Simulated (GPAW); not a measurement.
## Fe2B: which magnetic order is lowest

Aim: find out whether Fe2B carries moments, and which collinear order costs least.

Main program and level: GPAW 26.7.0; PBE; plane waves with GPAW's PAW setups, scalar-relativistic.

The experiments to compare with:

“Structural transformation and magnetic properties of (Fe0.7Co0.3)2B alloys doped with 5d elements: A combined first-principles and experimental study” (2021, arxiv:2104.13724) quotes from earlier work for Fe2B, tetragonal CuAl2-type (quoted from earlier experiment): moment (total moment per 3d atom) about 1.9 μB [rounded literature value quoted in introduction; per 3d atom, temperature not stated].

Report form: the programs' logs are mostly left out.

The database entry behind the starting cell differs from later determinations by our own check (0.1 to 0.3 % short, probably kX units), so it need not match the best structure at ambient conditions.

## Step 1: Starting point

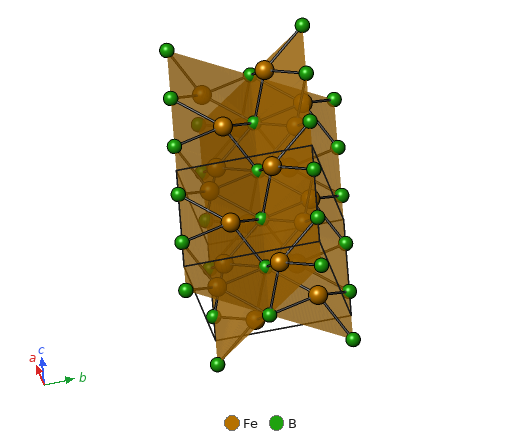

The starting structure, seen from a free direction (iron orange, boron green). 1×1×2 cells are drawn. This picture shows the conventional cell, with its axes. Some periodic images of atoms are drawn too.

## Step 2: Order 1, typed as ferro ++++

The parallel start comes first: it fits the smallest cell, keeps the most symmetry and shows whether parallel moments form.

Input file order1.py:

```python
import json
import numpy as np
from ase import Atoms
from ase.parallel import paropen, parprint
from gpaw import GPAW

atoms = Atoms(['Fe', 'Fe', 'Fe', 'Fe', 'B', 'B'],
    cell=[[-2.5495, 2.5495, 2.12],
         [2.5495, -2.5495, 2.12],
         [2.5495, 2.5495, -2.12]],
    scaled_positions=[[0.167, 0.667, 0.834],
         [0.333, 0.167, 0.5],
         [0.833, 0.333, 0.166],
         [0.667, 0.833, 0.5],
         [0.75, 0.75, 0.0],
         [0.25, 0.25, 0.0]],
    pbc=True,
    magmoms=[2.8, 2.8, 2.8, 2.8, 0.0, 0.0])
atoms.calc = GPAW(mode={'name': 'pw', 'ecut': 700},
    xc='PBE',
    kpts={'size': (10, 10, 10), 'gamma': True},
    occupations={'name': 'fermi-dirac', 'width': 0.05},
    convergence={'density': 1e-05, 'energy': 1e-05},
    maxiter=200,
    symmetry={'tolerance': 1e-4},
    txt='order1.txt')
e = atoms.get_potential_energy(force_consistent=True)
res = {'free_energy': e, 'energy_sigma0': atoms.get_potential_energy(), 'fermi_energy': atoms.calc.get_fermi_level()}
res['moments'] = atoms.get_magnetic_moments().tolist()
res['total'] = atoms.get_magnetic_moment()
parprint('site moments (muB):', np.round(res['moments'], 3))
parprint(f"total moment: {res['total']:.3f} muB")
parprint(f'free energy: {e:.6f} eV')
atoms.calc.write('order1.gpw')
with paropen('results.json', 'w') as f:
    json.dump(res, f)
```

On the command line:

```console
$ OMP_NUM_THREADS=1 mpirun -n 4 gpaw python order1.py > order1.log
```

The job ended after 7.3 min (4 MPI ranks of AMD EPYC 7571, shared host; peak memory 1.3 GiB; 29 min of CPU time).

Spin moment in the augmentation sphere by atom:

```
atom  spin moment in the augmentation sphere (μB)
 Fe1                                         1.99
 Fe2                                         1.99
 Fe3                                         1.99
 Fe4                                         1.99
  B5                                        -0.05
  B6                                        -0.05
```

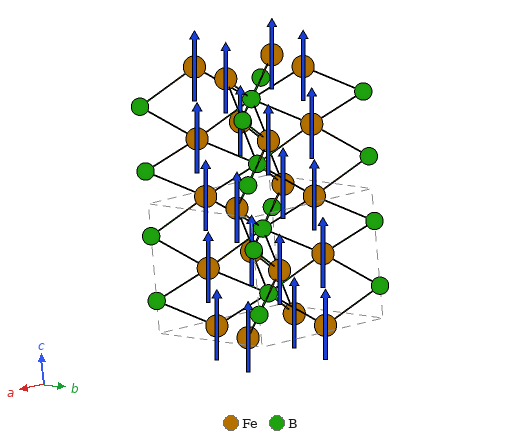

Spin moment in the augmentation sphere as arrows, the longest 1.99 μB. Up and down stand for the sign. Arrows give size and sign along the axis of quantisation, drawn up and down the page. 1×1×2 conventional cells are drawn. Some periodic images of atoms are drawn too.

Read from the output:

```yaml
magnetization: 7.582 μB
final_state: ferromagnetic
```

After 13 cycles the largest moment stands at 1.99 μB.

## Step 3: Start 2: antiferro q=(0,0,1/2) +--++--+

An opposed order shows whether the pairs that it reverses prefer unlike signs.

This order needs a doubled cell of 12 atoms. Its mesh is chosen so that both cells sample the same points.

Input file order2.py:

```python
import json
import numpy as np
from ase import Atoms
from ase.parallel import paropen, parprint
from gpaw import GPAW

atoms = Atoms(['Fe', 'Fe', 'Fe', 'Fe', 'Fe', 'Fe', 'Fe', 'Fe', 'B', 'B', 'B', 'B'],
    cell=[[-2.5495, 2.5495, 2.12],
         [2.5495, -2.5495, 2.12],
         [5.099, 5.099, -4.24]],
    scaled_positions=[[0.167, 0.667, 0.417],
         [0.167, 0.667, 0.917],
         [0.333, 0.167, 0.25],
         [0.333, 0.167, 0.75],
         [0.833, 0.333, 0.083],
         [0.833, 0.333, 0.583],
         [0.667, 0.833, 0.25],
         [0.667, 0.833, 0.75],
         [0.75, 0.75, 0.0],
         [0.75, 0.75, 0.5],
         [0.25, 0.25, 0.0],
         [0.25, 0.25, 0.5]],
    pbc=True,
    magmoms=[2.8, -2.8, -2.8, 2.8, 2.8, -2.8, -2.8, 2.8, 0.0, 0.0, 0.0, 0.0])
atoms.calc = GPAW(mode={'name': 'pw', 'ecut': 700},
    xc='PBE',
    kpts={'size': (10, 10, 5), 'gamma': True},
    occupations={'name': 'fermi-dirac', 'width': 0.05},
    convergence={'density': 1e-05, 'energy': 1e-05},
    maxiter=200,
    symmetry={'tolerance': 1e-4},
    txt='order2.txt')
e = atoms.get_potential_energy(force_consistent=True)
res = {'free_energy': e, 'energy_sigma0': atoms.get_potential_energy(), 'fermi_energy': atoms.calc.get_fermi_level()}
res['moments'] = atoms.get_magnetic_moments().tolist()
res['total'] = atoms.get_magnetic_moment()
parprint('site moments (muB):', np.round(res['moments'], 3))
parprint(f"total moment: {res['total']:.3f} muB")
parprint(f'free energy: {e:.6f} eV')
atoms.calc.write('order2.gpw')
with paropen('results.json', 'w') as f:
    json.dump(res, f)
```

On the command line:

```console
$ OMP_NUM_THREADS=1 mpirun -n 4 gpaw python order2.py > order2.log
```

Elapsed: 31 min, on 4 MPI ranks; peak memory 3.4 GiB.

The run was cut off at its time limit.

It was cut off while still iterating. More time helps where the residual falls; where it has stalled, the mixing must change.

## Step 4: Start 3: antiferro q=(1/2,1/2,1/2) +-+-+-+-

Another pattern of signs weighs the neighbour shells otherwise.

The cell is doubled to 12 atoms to hold this order. Its mesh is chosen so that both cells sample the same points.

Input file order3.py:

```python
import json
import numpy as np
from ase import Atoms
from ase.parallel import paropen, parprint
from gpaw import GPAW

atoms = Atoms(['Fe', 'Fe', 'Fe', 'Fe', 'Fe', 'Fe', 'Fe', 'Fe', 'B', 'B', 'B', 'B'],
    cell=[[-5.099, 5.099, 4.24],
         [0.0, 0.0, 4.24],
         [0.0, 5.099, 0.0]],
    scaled_positions=[[0.333, 0.667, 0.834],
         [0.833, 0.667, 0.834],
         [0.833, 0.167, 0.5],
         [0.333, 0.167, 0.5],
         [0.167, 0.333, 0.166],
         [0.667, 0.333, 0.166],
         [0.667, 0.833, 0.5],
         [0.167, 0.833, 0.5],
         [0.0, 0.75, 0.0],
         [0.5, 0.75, 0.0],
         [0.0, 0.25, 0.0],
         [0.5, 0.25, 0.0]],
    pbc=True,
    magmoms=[2.8, -2.8, 2.8, -2.8, 2.8, -2.8, 2.8, -2.8, 0.0, 0.0, 0.0, 0.0])
atoms.calc = GPAW(mode={'name': 'pw', 'ecut': 700},
    xc='PBE',
    kpts={'size': (5, 10, 10), 'gamma': True},
    occupations={'name': 'fermi-dirac', 'width': 0.05},
    convergence={'density': 1e-05, 'energy': 1e-05},
    maxiter=200,
    symmetry={'tolerance': 1e-4},
    txt='order3.txt')
e = atoms.get_potential_energy(force_consistent=True)
res = {'free_energy': e, 'energy_sigma0': atoms.get_potential_energy(), 'fermi_energy': atoms.calc.get_fermi_level()}
res['moments'] = atoms.get_magnetic_moments().tolist()
res['total'] = atoms.get_magnetic_moment()
parprint('site moments (muB):', np.round(res['moments'], 3))
parprint(f"total moment: {res['total']:.3f} muB")
parprint(f'free energy: {e:.6f} eV')
atoms.calc.write('order3.gpw')
with paropen('results.json', 'w') as f:
    json.dump(res, f)
```

On the command line:

```console
$ OMP_NUM_THREADS=1 mpirun -n 4 gpaw python order3.py > order3.log
```

Elapsed: 33 min, on 4 MPI ranks; peak memory 3.4 GiB.

The run was cut off at its time limit.

It was cut off while still iterating. More time helps where the residual falls; where it has stalled, the mixing must change.

## Step 5: Start 4: no spin polarisation

A run without seeds gives the energy of the state without moments.

Input file nospin.py:

```python
import json
import numpy as np
from ase import Atoms
from ase.parallel import paropen, parprint
from gpaw import GPAW

atoms = Atoms(['Fe', 'Fe', 'Fe', 'Fe', 'B', 'B'],
    cell=[[-2.5495, 2.5495, 2.12],
         [2.5495, -2.5495, 2.12],
         [2.5495, 2.5495, -2.12]],
    scaled_positions=[[0.167, 0.667, 0.834],
         [0.333, 0.167, 0.5],
         [0.833, 0.333, 0.166],
         [0.667, 0.833, 0.5],
         [0.75, 0.75, 0.0],
         [0.25, 0.25, 0.0]],
    pbc=True)
atoms.calc = GPAW(mode={'name': 'pw', 'ecut': 700},
    xc='PBE',
    kpts={'size': (10, 10, 10), 'gamma': True},
    occupations={'name': 'fermi-dirac', 'width': 0.05},
    convergence={'density': 1e-05, 'energy': 1e-05},
    maxiter=200,
    symmetry={'tolerance': 1e-4},
    txt='nospin.txt')
e = atoms.get_potential_energy(force_consistent=True)
res = {'free_energy': e, 'energy_sigma0': atoms.get_potential_energy(), 'fermi_energy': atoms.calc.get_fermi_level()}
parprint(f'free energy: {e:.6f} eV')
atoms.calc.write('nospin.gpw')
with paropen('results.json', 'w') as f:
    json.dump(res, f)
```

On the command line:

```console
$ OMP_NUM_THREADS=1 mpirun -n 4 gpaw python nospin.py > nospin.log
```

The job ended after 2.7 min (4 MPI ranks; peak memory 1 GiB; 11 min of CPU time).

Read from the output:

```yaml
final_state: non-magnetic (no spin polarisation)
```

It lies 227 meV a seeded atom over the first start.

## Step 6: The states side by side

These are free energies at a smearing of 0.05 eV, so its entropy term is in the differences. They are divided by the number of seeded atoms, so that cells of unlike size compare. Wavevectors q in the names are fractions of the reciprocal vectors of the first run's cell.

Orders:

```
               start    final state  typed order kept  energy over the lowest (meV a seeded atom)  largest site moment (μB)  net moment (μB a primitive cell)  mesh matched  CPU time (s)
          ferro ++++  ferromagnetic               yes                                           0                     1.986                             7.582           yes          1737
no spin polarisation   non-magnetic                 -                                       226.9                         0                                 0           yes         644.8
```

## Step 7: Results

```json
{"lower run": "with moments", "largest site moment": "1.99 μB", "next state": "non-magnetic, 227 meV a seeded atom higher", "energy gained by spin polarisation": "227 meV a seeded atom"}
```

In words: No opposed order could be compared. The parallel start holds moments up to 1.99 μB. 2 starts gave no converged result and are missing from the ranking; a lower order may hide there. No antiferromagnetic order was obtained, so the session says nothing on how the moments order. A measured saturation moment is set beside the cell's net spin moment, without the orbital part, divided by the number of magnetic atoms.

Calculation against experiment:

| quantity | measured | PBE |
| --- | --- | --- |
| moment (Fe) (μB) | 1.9 | 1.90 (-0.2 %) |

Measured values from arxiv:2104.13724 (2021).

**Verdict.** The moment is off by -0.2 %. No cell relaxation is part of this session.

[Logs and program files are shortened in this print: banners, set-up blocks, solver, clock and traceback lines can be left out without a mark of their own.]

[Logs are printed without paths, hosts, clocks, repeated set-up lines and the standing remarks that a program may print on its own settings, such as how far it seeks lower states.]

[Hosts, paths, dates, database ids (printed as entryN), source tags and the programs' standing remarks are cut or masked in the printed files.]

[Where a cell is said to come from a database of computed structures, the database is the Materials Project.]
